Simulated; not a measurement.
## Boron (R-3m, 12 atoms a cell): converging the G0W0 gap

Wanted: a G0W0 gap for Boron (R-3m, 12 atoms a cell) that is converged in bands and cutoff, or an estimate of the limit.

Calculated with an electronic-structure code; G0W0 on PBE, plane waves, PAW.

### Step 1. Set-up

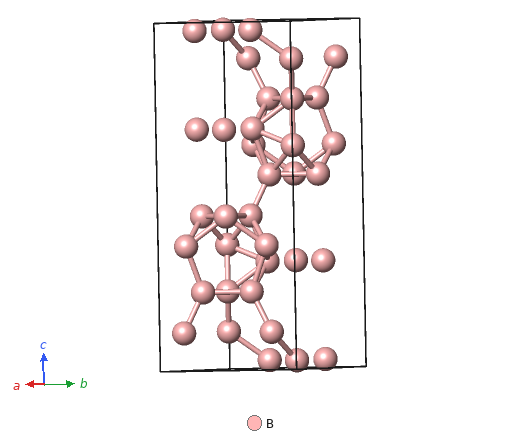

The cell as given, slightly off an axis (boron pink). This picture shows the conventional cell, with its axes. Bonds to atoms that aren't drawn are left out.

The cell and positions come from the Crystallography Open Database and are kept as given unless a step says otherwise. The default PAW set here is soft_2. Its files were made with PBE.

### Step 2. 129 empty bands, screening to 75 eV

Now the one-shot GW correction: screening in the RPA, then the self-energy of the levels asked for.

File input.yaml:

```yaml
crystal:
  lattice:
    - [2.45895, 1.4196754444, 4.1935]
    - [-2.45895, 1.4196754444, 4.1935]
    - [0.0, -2.8393508888, 4.1935]
  atoms:
    - { symbol: B, position: [0.01019, 0.65361, 0.01019] }
    - { symbol: B, position: [0.01019, 0.01019, 0.65361] }
    - { symbol: B, position: [0.65361, 0.01019, 0.01019] }
    - { symbol: B, position: [0.98981, 0.34639, 0.98981] }
    - { symbol: B, position: [0.34639, 0.98981, 0.98981] }
    - { symbol: B, position: [0.98981, 0.98981, 0.34639] }
    - { symbol: B, position: [0.22118, 0.6306, 0.22118] }
    - { symbol: B, position: [0.22118, 0.22118, 0.6306] }
    - { symbol: B, position: [0.6306, 0.22118, 0.22118] }
    - { symbol: B, position: [0.77882, 0.3694, 0.77882] }
    - { symbol: B, position: [0.3694, 0.77882, 0.77882] }
    - { symbol: B, position: [0.77882, 0.77882, 0.3694] }
kpoints:
  mp_grid: { grid: [4, 4, 4] }
hamiltonian:
  xc: pbe
scf:
  occupations: { method: fixed }
gw:
  n_empty_bands: 129
  ecut_chi: 75.0
  qp_bands: [v4, c4]
  qp_kpoints: band_edges
  screening: { model: contour_deformation }
```

Started as:

```bash
$ dft run input.yaml --threads 3 --pin off --max-ram 64512MiB --backend cuda --events-out ev --progress --plain --runs-dir out --devices 1 --max-vram 24GiB  # rebuilt from the run's record
```

Numbers of over 12 decimals in the logs are rounded to 6 here.

The program printed:

```text
GPUs: using 1 of 1 available (devices: 1).
Engine: dft, x86_64-unknown-linux-gnu
Pseudopotentials: kind: paw
Pseudopotential: B, paw, valence charge 3, recommended cutoff 420 eV (normal), B.paw
Functional definition: PBE
  parameter kappa = 0.804
  parameter beta = 0.066725
  exchange = pbe_x(kappa = kappa, mu = beta*pi^2/3)
  correlation = pbe_c(beta = beta)
device memory: the entry about to start is reckoned to put 1.0 GiB on a device that reports 70.9 GiB free (of which the cap on the GPU budget leaves the run 24.0 GiB)
GPU FFT provider: cuFFT
GPU libraries: cuBLAS 13.8.1, cuFFT 12.4.0, cuSOLVER 12.3.2
Crystal: 12 atoms, lattice volume = 87.835 Å³
Basis set: ecut = 420 eV, 1731 PW (Γ)
Bands: 30, of which v1, the nominal top of the filled ones, is band 18 counted from 1 (17 counted from 0)
Symmetry: 12 space group operations
Space group: R-3m (ITA 166), of the structure as read, at distance tolerance 4.4e-5 Å
k-points: 13 of 64
Non-local potential: B, projectors of the file, l = 0: 2, l = 1: 2, l = 2: 1
PAW form: soft (Blöchl's): semilocal exchange-correlation on the pseudo side does not see the compensation charge
PAW one-centre angular grid: B, 110 points (default); XC on 64 Gauss nodes
Initial density: superposition of atomic densities (neutral atoms: chi_scale 0, normalization atom), corrected by the library's trained network
Initial wavefunctions: pseudopotential atomic-orbital guess
GPU buffer pool allocated for 46656 grid points (all kernels)
GPU transforms: local potential and band sums: pruned to the plane-wave sphere, on 36×36×36
Functional: x = pbe(κ = 0.804, μ = 0.219515), c = pbe(β = 0.066725)
SCF iter   1: F=—  HF=-1870.961735 eV  |F-HF|=—  |Δ(HF+E_count)|=         —  Δρ=6.65e-3  dr2=3.58e-2  ethr=1.77e-3  ⟨swp⟩=4.5  Hψ=1822  notcnv=0  defer=125
preconditioner: auto → none  [insulator: Δε(μ)=1.493 eV  Ē_g=12.299 eV  n_scr=14 (ndim 8)  ℏωp=23.8 eV  f_vac=0.000  ε∞_Penn≈4.7]
SCF iter   2: F=—  HF=-1870.952816 eV  |F-HF|=—  |Δ(HF+E_count)|=   8.92e-3  Δρ=2.88e-3  dr2=4.40e-3  ethr=9.94e-5  ⟨swp⟩=2.2  Hψ=713  notcnv=0  defer=127
SCF iter   3: F=—  HF=-1870.952979 eV  |F-HF|=—  |Δ(HF+E_count)|=   1.63e-4  Δρ=7.15e-4  dr2=6.57e-4  ethr=1.22e-5  ⟨swp⟩=2.0  Hψ=569  notcnv=0  defer=127
SCF iter   4: F=—  HF=-1870.952901 eV  |F-HF|=—  |Δ(HF+E_count)|=   7.85e-5  Δρ=3.00e-4  dr2=5.47e-5  ethr=1.82e-6  ⟨swp⟩=2.0  Hψ=516  notcnv=0  defer=127
SCF iter   5: F=—  HF=-1870.952913 eV  |F-HF|=—  |Δ(HF+E_count)|=   1.25e-5  Δρ=8.81e-5  dr2=6.57e-6  ethr=1.52e-7  ⟨swp⟩=2.0  Hψ=508  notcnv=0  defer=119
SCF iter   6: F=-1870.952914 eV  HF=-1870.952914 eV  |F-HF|=8.15e-8  |Δ(HF+E_count)|=   7.66e-7  Δρ=1.43e-5  dr2=9.90e-8  ethr=2.78e-10  ⟨swp⟩=9.4  Hψ=2174  notcnv=0
SCF 1 converged in 6 iterations: F = -1870.952914 eV  dr2 = 9.90e-8
  greatest PAW one-centre occupation: 0.547 electrons in one spin orbital (limit 2), on the B atom at site 2 (counted from 0), in its partial waves of l = 0
device memory: the entry about to start is reckoned to put 1.0 GiB (of the 1.1 GiB reckoned in all, the device holds 0.1 GiB already) on a device that reports 74.1 GiB free (of which the cap on the GPU budget leaves the run 23.9 GiB)
NSCF: frozen V_eff on 13 k-points, pencils in batches of 32, up to order 120
the band table was solved once the SCF had ended and its energy, with any forces and stress, was formed, with the checks that follow a solve (1663 applications of the Hamiltonian). They found nothing against the state; the energy, forces and stress were not computed again (output.eigenvalues in the input reference)
device memory: the entry about to start is reckoned to put 3.8 GiB on a device that reports 74.8 GiB free (of which the cap on the GPU budget leaves the run 24.0 GiB)
NSCF: frozen V_eff on 13 k-points
G₀W₀ screening: q 1/13
[... further progress lines ...]
device memory: the entry about to start is reckoned to put 0.4 GiB on a device that reports 70.6 GiB free (of which the cap on the GPU budget leaves the run 24.0 GiB)
NSCF: frozen V_eff on 1 k-points
device memory: the entry about to start is reckoned to put 0.4 GiB on a device that reports 70.5 GiB free (of which the cap on the GPU budget leaves the run 24.0 GiB)
NSCF: frozen V_eff on 1 k-points
device memory: the entry about to start is reckoned to put 0.4 GiB on a device that reports 70.5 GiB free (of which the cap on the GPU budget leaves the run 24.0 GiB)
NSCF: frozen V_eff on 1 k-points
SCF converged after 6 iterations
Free energy (F): -1870.952914 eV
Harris-Foulkes:  -1870.952914 eV  (|F-HF|=8.15e-8)
Internal energy: -1870.952914 eV  (E = F + TS)
E sigma→0 (E₀):  -1870.952914 eV
Fermi energy:    8.969952 eV
--- Per-component energies (eV) ---
  E_band       = 90.425896
  E_kinetic    = 595.002937
  E_local      = -369.326241  (includes V_loc(G=0)·N_el)
  E_nonlocal   = 135.562151
  E_hartree    = 111.069420
  E_xc         = -388.075017
  E_vxc        = -460.919115  (∫ρ·V_xc dr)
  E_paw        = -943.208102  (= ΣΔE_a)
  E_vpaw       = -32.031385  (= ΣTr[D̂ρ^β])
  E_aug_tail   = -0.000032  (compensation charges beyond the density's cutoff)
  E_ewald      = -1011.978030
  E_smearing   = -0.000000  (= −TS)
  E_closure    = 0.000000  (closes the sum)
  Σ components = -1870.952914   (vs F -1870.952914, Δ=0.00e0)
--- Band table (eV; the first three rows and the last of 13) ---
  k-point 0: bands = [... 14 lower, 7.5989, 8.1023, 8.1023, 8.6120, 10.4680, 13.4430, 13.4430, 13.6629, ... 8 higher]
  k-point 1: bands = [... 14 lower, 6.6832, 6.8462, 7.4279, 8.2859, 10.9700, 12.2704, 12.8368, 13.8306, ... 8 higher]
  k-point 2: bands = [... 14 lower, 6.3050, 7.0400, 7.2837, 8.3444, 10.8947, 12.1126, 12.5712, 13.7722, ... 8 higher]
  k-point 12: bands = [... 14 lower, 6.0251, 7.1197, 7.1197, 8.9700, 11.5702, 11.7181, 11.7181, 13.8092, ... 8 higher]
--- G₀W₀: contour deformation, 6 samples at zero and on the imaginary axis and 2 off it, 64 q-points, 129 empty bands' worth ---
  eigenvalues of the whole cell's RPA ε∞ on this k-mesh (on a slab, of 1 + 4πα/V) = 7.5647, 10.4282, 10.4282; static W/v taken at q = 0 is 0.105980
  bands read: the sum over 147 bands ends inside a degenerate multiplet in 1 slot, whose members it reads at an even weight; the widest, k=12: bands 147 to 148 (counted from 1) at 1/2 each
  gw.qp_kpoints: band_edges: 13 of 13 stored k-points solved, in 1 pass; an edge of the gap read off the rows below is read off those points alone
    ik  band        ε_KS         Σx   Σc(E_QP)       V_xc       Z   E_QP_lin       E_QP  E_QP is
     0    15      7.5989   -15.1955     1.7533   -13.2764  0.7878     7.4329     7.4331  root
     0    16      8.1023   -17.1261     2.5757   -14.3811  0.7811     7.9327     7.9330  root
     0    17      8.1023   -17.1261     2.5757   -14.3811  0.7811     7.9327     7.9330  root
     0    18      8.6120   -15.4628     1.3454   -14.2037  0.7950     8.6983     8.6983  root
     0    19     10.4680    -8.1579    -3.3879   -11.9486  0.8078    10.8718    10.8707  root
     0    20     13.4430    -7.3105    -5.3487   -13.4240  0.7643    14.2178    14.2078  root
     0    21     13.4430    -7.3105    -5.3487   -13.4240  0.7643    14.2178    14.2078  root
     0    22     13.6629    -8.2612    -4.6917   -13.7613  0.7763    14.4692    14.4712  root
     1    15      6.6832   -17.1937     2.8671   -14.0500  0.7685     6.4056     6.4067  root
     1    16      6.8462   -16.2329     2.1007   -14.0517  0.7809     6.7656     6.7657  root
     1    17      7.4279   -16.4578     2.3395   -13.9532  0.7816     7.2625     7.2628  root
     1    18      8.2859   -16.9757     2.4255   -14.4169  0.7839     8.1525     8.1527  root
     1    19     10.9700    -7.7964    -3.9467   -12.2605  0.7985    11.4895    11.4873  root
     1    20     12.2704    -8.1132    -4.2090   -12.9621  0.7940    12.9149    12.9103  root
     1    21     12.8368    -7.9645    -4.7524   -13.4585  0.7798    13.5865    13.5784  root
     1    22     13.8306    -7.5296    -5.2607   -13.5344  0.7643    14.5794    14.5747  root
     2    15      6.3050   -15.6414     2.0537   -13.3908  0.7804     6.1078     6.1082  root
     2    16      7.0400   -16.5143     2.4487   -13.9012  0.7772     6.8753     6.8756  root
     2    17      7.2837   -15.6558     1.8892   -13.7050  0.7862     7.2221     7.2222  root
     2    18      8.3444   -17.1791     2.5080   -14.5228  0.7829     8.1959     8.1961  root
     2    19     10.8947    -9.0184    -3.6187   -13.2117  0.7956    11.4719    11.4694  root
     2    20     12.1126    -8.1344    -4.7384   -13.5344  0.7828    12.7794    12.7742  root
     2    21     12.5712    -7.7059    -4.5111   -12.9018  0.7886    13.2616    13.2560  root
     2    22     13.7722    -8.1164    -4.6630   -13.4286  0.7876    14.4250    14.4214  root
[...]
12    15      6.0251   -15.8503     2.3305   -13.3374  0.7755     5.8422     5.8427  root
    12    16      7.1197   -15.4994     1.8627   -13.5455  0.7861     7.0284     7.0285  root
    12    17      7.1197   -15.4994     1.8627   -13.5455  0.7861     7.0284     7.0285  root
    12    18      8.9700   -15.3623     1.1590   -14.3223  0.7971     9.0888     9.0890  root
    12    19     11.5702    -7.9081    -4.0404   -12.5866  0.7960    12.2121    12.2084  root
    12    20     11.7181    -8.5208    -3.9933   -13.1995  0.7944    12.4079    12.4035  root
    12    21     11.7181    -8.5208    -3.9933   -13.1995  0.7944    12.4079    12.4035  root
    12    22     13.8092    -7.3827    -5.5765   -13.7133  0.7548    14.5697    14.5633  root
```

Run time: 6.9 s. Hardware: 1 × NVIDIA H100 80GB HBM3 (shared by 3 runs) with 3 threads of AMD EPYC 7R13 (Zen 3), shared host; peak memory 1.2 GiB; 9.3 s of CPU time.

Numbers from this step:

```yaml
bands_summed: 147
rpa_eps_infinity_on_this_mesh_eigenvalues: 7.565, 10.43, 10.43
plane_waves_in_the_screening_matrix: 137
q_points_in_the_mesh: 64
g0w0_gap_on_the_mesh: 1.782 eV
k_of_the_valence_top: -0.5, -0.5, -0.5
k_of_the_conduction_bottom: 0, 0, 0
starting_gap_on_the_mesh: 1.446 eV
z_at_the_valence_top: 0.7971
z_at_the_conduction_bottom: 0.8078
least_direct_g0w0_gap_on_the_computed_points: 2.172 eV
```

The gap on the mesh goes from 1.45 eV to 1.78 eV, a correction of +0.34 eV, though a band edge has moved to another state.

### Step 3. 366 empty bands, screening to 150 eV

Bands and screening cutoff are moved together, since each hides the error of the other.

Edit input.yaml of step 2 so:

```diff
@@ -25,4 +25,4 @@
 gw:
-  n_empty_bands: 129
-  ecut_chi: 75.0
+  n_empty_bands: 366
+  ecut_chi: 150.0
   qp_bands: [v4, c4]
```

The program printed:

```text
GPUs: using 1 of 1 available (devices: 1).
[...]
GPU FFT provider: cuFFT
GPU libraries: cuBLAS 13.8.1, cuFFT 12.4.0, cuSOLVER 12.3.2
Crystal: 12 atoms, lattice volume = 87.835 Å³
Basis set: ecut = 420 eV, 1731 PW (Γ)
Bands: 30, of which v1, the nominal top of the filled ones, is band 18 counted from 1 (17 counted from 0)
[... 1 set-up line as in the run before ...]
[...]
k-points: 13 of 64
[...]
GPU buffer pool allocated for 46656 grid points (all kernels)
[...]
SCF iter   1: F=—  HF=-1870.961735 eV  |F-HF|=—  |Δ(HF+E_count)|=         —  Δρ=6.65e-3  dr2=3.58e-2  ethr=1.77e-3  ⟨swp⟩=4.5  Hψ=1822  notcnv=0  defer=125
[...]
SCF iter   6: F=-1870.952914 eV  HF=-1870.952914 eV  |F-HF|=8.15e-8  |Δ(HF+E_count)|=   7.66e-7  Δρ=1.43e-5  dr2=9.90e-8  ethr=2.78e-10  ⟨swp⟩=9.4  Hψ=2174  notcnv=0
SCF 1 converged in 6 iterations: F = -1870.952914 eV  dr2 = 9.90e-8
[...]
NSCF: frozen V_eff on 13 k-points, pencils in batches of 32, up to order 120
[...]
NSCF: frozen V_eff on 13 k-points
G₀W₀ screening: q 1/13
[... further progress lines ...]
[...]
SCF converged after 6 iterations
Free energy (F): -1870.952914 eV
[...]
Internal energy: -1870.952914 eV  (E = F + TS)
E sigma→0 (E₀):  -1870.952914 eV
Fermi energy:    8.969952 eV
[...]
--- Band table (eV; the first three rows and the last of 13) ---
  k-point 0: bands = [... 14 lower, 7.5989, 8.1023, 8.1023, 8.6120, 10.4680, 13.4430, 13.4430, 13.6629, ... 8 higher]
  k-point 1: bands = [... 14 lower, 6.6832, 6.8462, 7.4279, 8.2859, 10.9700, 12.2704, 12.8368, 13.8306, ... 8 higher]
  k-point 2: bands = [... 14 lower, 6.3050, 7.0400, 7.2837, 8.3444, 10.8947, 12.1126, 12.5712, 13.7722, ... 8 higher]
  k-point 12: bands = [... 14 lower, 6.0251, 7.1197, 7.1197, 8.9700, 11.5702, 11.7181, 11.7181, 13.8092, ... 8 higher]
[...]
0    15      7.5989   -15.1955     1.3837   -13.2764  0.7841     7.0610     7.0635  root
     0    16      8.1023   -17.1261     2.1488   -14.3811  0.7771     7.5023     7.5061  root
     0    17      8.1023   -17.1261     2.1488   -14.3811  0.7771     7.5023     7.5061  root
     0    18      8.6120   -15.4628     0.9117   -14.2037  0.7908     8.2638     8.2646  root
     0    19     10.4680    -8.1579    -3.7011   -11.9486  0.8049    10.5576    10.5575  root
     0    20     13.4430    -7.3105    -5.6938   -13.4240  0.7610    13.8659    13.8627  root
     0    21     13.4430    -7.3105    -5.6938   -13.4240  0.7610    13.8659    13.8627  root
     0    22     13.6629    -8.2612    -5.0999   -13.7613  0.7729    14.0633    14.0631  root
[...]
12    19     11.5702    -7.9081    -4.3681   -12.5866  0.7928    11.8814    11.8806  root
    12    20     11.7181    -8.5208    -4.3523   -13.1995  0.7911    12.0454    12.0445  root
    12    21     11.7181    -8.5208    -4.3523   -13.1995  0.7911    12.0454    12.0445  root
    12    22     13.8092    -7.3827    -5.9344   -13.7133  0.7513    14.2082    14.2054  root
```

Run time: 19 s. Hardware: 1 × NVIDIA H100 80GB HBM3 (shared by 3 runs) with 3 threads; peak memory 1.6 GiB; 28 s of CPU time.

This step gave:

* bands summed: 384
* RPA ε∞ on this mesh (eigenvalues): 7.439, 10.32, 10.32
* plane waves in the screening matrix: 345
* q-points in the mesh: 64
* G0W0 gap on the mesh: 1.915 eV
* k of the valence top: -0.5, -0.5, -0.5
* k of the conduction bottom: 0, 0, 0
* starting gap on the mesh: 1.446 eV
* Z at the valence top: 0.7927
* Z at the conduction bottom: 0.8049
* least direct G0W0 gap on the computed points: 2.293 eV

Against the run with 4×4×4 mesh, 129 empty bands, screening to 75 eV, the gap moves by +0.13 eV.

### Step 4. Changing the frequency model: 4×4×4 mesh, 366 empty bands, screening to 150 eV, plasmon pole

A plasmon pole stands in for the full frequency dependence of the screening; this run shows what that costs in accuracy.

Edit input.yaml of step 3 so:

```diff
@@ -29,2 +29,2 @@
   qp_kpoints: band_edges
-  screening: { model: contour_deformation }
+  screening: { model: godby_needs }
```

The program printed:

```text
GPUs: using 1 of 1 available (devices: 1).
[...]
GPU FFT provider: cuFFT
GPU libraries: cuBLAS 13.8.1, cuFFT 12.4.0, cuSOLVER 12.3.2
Crystal: 12 atoms, lattice volume = 87.835 Å³
Basis set: ecut = 420 eV, 1731 PW (Γ)
Bands: 30, of which v1, the nominal top of the filled ones, is band 18 counted from 1 (17 counted from 0)
[... 1 set-up line as in the run before ...]
[...]
k-points: 13 of 64
[...]
0    22     13.6629    -8.2612    -5.0042   -13.7613  0.7966    14.1601    14.1588  root
[...]
12    19     11.5702    -7.9081    -4.3217   -12.5866  0.8025    11.9275    11.9271  root
    12    20     11.7181    -8.5208    -4.2972   -13.1995  0.8024    12.1002    12.0996  root
    12    21     11.7181    -8.5208    -4.2972   -13.1995  0.8024    12.1002    12.0996  root
    12    22     13.8092    -7.3827    -5.8449   -13.7133  0.7833    14.2980    14.2949  root
[key lines of the parts left out:]
SCF converged after 6 iterations
Free energy (F): -1870.952914 eV
Fermi energy:    8.969952 eV
```

Run time: 24 s. Hardware: 1 × NVIDIA H100 80GB HBM3 (shared by 3 runs) with 3 threads; peak memory 2.6 GiB; 52 s of CPU time.

Numbers from this step:

- bands summed: 384
- plasmon-pole fit frequency: 23.77 eV
- RPA ε∞ on this mesh (eigenvalues): 7.439, 10.32, 10.32
- plane waves in the screening matrix: 345
- G0W0 gap on the mesh: 1.895 eV
- k of the valence top: -0.5, -0.5, -0.5
- k of the conduction bottom: 0, 0, 0
- starting gap on the mesh: 1.446 eV
- least direct G0W0 gap on the computed points: 2.275 eV

Against the run with 4×4×4 mesh, 366 empty bands, screening to 150 eV, the gap moves by −0.02 eV.

### Step 5. The runs together

Times are wall times on 1 × NVIDIA H100 80GB HBM3 (shared by 3 runs) with 3 threads of AMD EPYC 7R13 (Zen 3), shared host, good to a factor of about two.

```tsv
mesh	files	frequency	bands summed	cutoff (eV)	start (eV)	G0W0 (eV)	time	host memory (GiB)
4×4×4	default PAW	contour deformation	147	75	1.446	1.782	6.9 s	1.2
4×4×4	default PAW	contour deformation	384	150	1.446	1.915	19 s	1.6
4×4×4	default PAW	plasmon pole	384	150	1.446	1.895	24 s	2.6
```

The parts of the quasiparticle energy at the two band edges (eV; QP = start + Σx + Σc − Vxc):

```tsv
run	edge	start	Σx	Σc	Vxc	Z	QP
147 bands	valence top	8.97	-15.36	1.16	-14.32	0.80	9.09
147 bands	conduction bottom	10.47	-8.16	-3.39	-11.95	0.81	10.87
384 bands	valence top	8.97	-15.36	0.71	-14.32	0.79	8.64
384 bands	conduction bottom	10.47	-8.16	-3.70	-11.95	0.80	10.56
```

 Where G0W0 reorders the edges (147 bands and 384 bands), the two states listed lie further apart at the start than the starting gap.

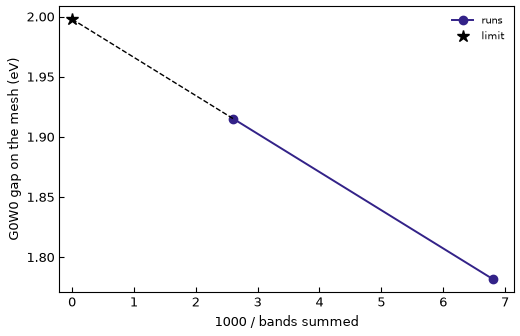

The gap against one over the number of bands; the dashed line carries the two highest rungs to the limit.

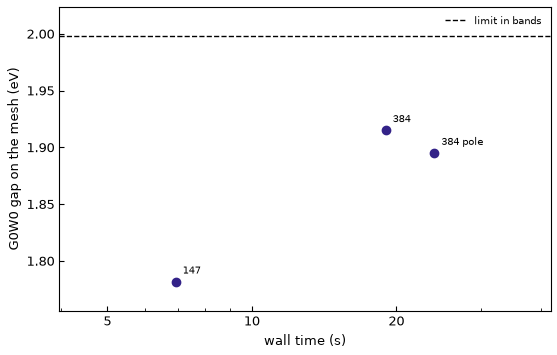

Result against wall time.

### Step 6. Outcome

| Property | Result |
| --- | --- |
| 147 bands, 75 eV | 1.782 eV |
| 384 bands, 150 eV | 1.915 eV |
| estimated limit in bands and cutoff | 2.00 eV |
| mesh and start | 4×4×4, PBE |

In words: A line in one over the bands through the two rungs gives 2.00 eV, +0.08 eV from the top rung; with two points alone it is an unchecked estimate. The rungs stand 0.22 eV (147 bands) and 0.08 eV (384 bands) from it. From 147 to 384 bands the gap moves by +0.13 eV while the time grows 2.7-fold. Σc changes by −0.45 eV at the valence top and −0.31 eV at the conduction bottom, so the levels themselves move more than the gap between them. The plasmon-pole model gives −0.02 eV against contour deformation, 4 % of the correction, and saved no time in this program.

[Paths, hosts, dates, memory and timing lines, banners, echoed tables and standing remarks are left out of the program output.]

[Logs are printed without paths, hosts, clocks, repeated set-up lines and the standing remarks that a program may print on its own settings, such as how far it seeks lower states.]

[Runs of the session that timed out or met a known fault of the program may be left out.]

[Cells called generated may have been cut or substituted from an entry of the Crystallography Open Database or the Materials Project.]

[Hosts, paths, dates, database ids (printed as entryN), source tags and the programs' standing remarks are cut or masked in the printed files.]
